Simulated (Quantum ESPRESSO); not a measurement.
# Cr₂CdS₄: crystal structure

Cr₂CdS₄, cubic, space group Fd3̄m (No. 227), a = 10.126 Å. The picture shows the structure after relaxing cell and atoms with PBEsol with D3(BJ) dispersion in Quantum ESPRESSO.

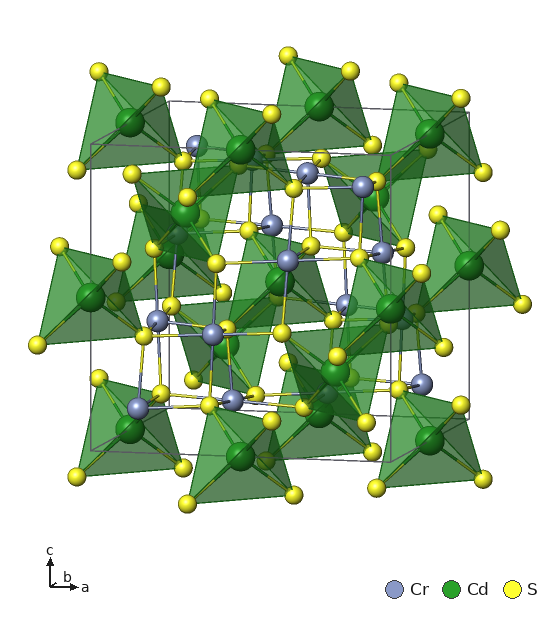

The Cd atoms sit inside the shaded polyhedra. Thin lines mark the conventional cell. Atoms beyond the cell are drawn where they complete the neighbours of those inside.

Each Cr has six S neighbours, 2.38 Å away, at the corners of a distorted octahedron. Around each Cd lie four S, at the corners of a regular tetrahedron, 2.46 Å away. The CrS₆ octahedra share edges with one another. No two CdS₄ tetrahedra have an atom in common. Each S is bound to one Cd and three Cr. The bonds link all atoms into one three-dimensional net.

The conventional cell holds 8 formula units in 1038.3 Å³, which makes a density of 4.41 g/cm³.

The run (Quantum ESPRESSO's pw.x, cell relaxation, PBEsol+D3(BJ), spin-polarised, Cr2CdS4, 14 atoms, k-mesh 4×4×4, cutoff 612.3 eV) took 11 min on 8 MPI ranks of Arm Neoverse V2, shared host.

[This study's Quantum ESPRESSO runs used version 7.5.]
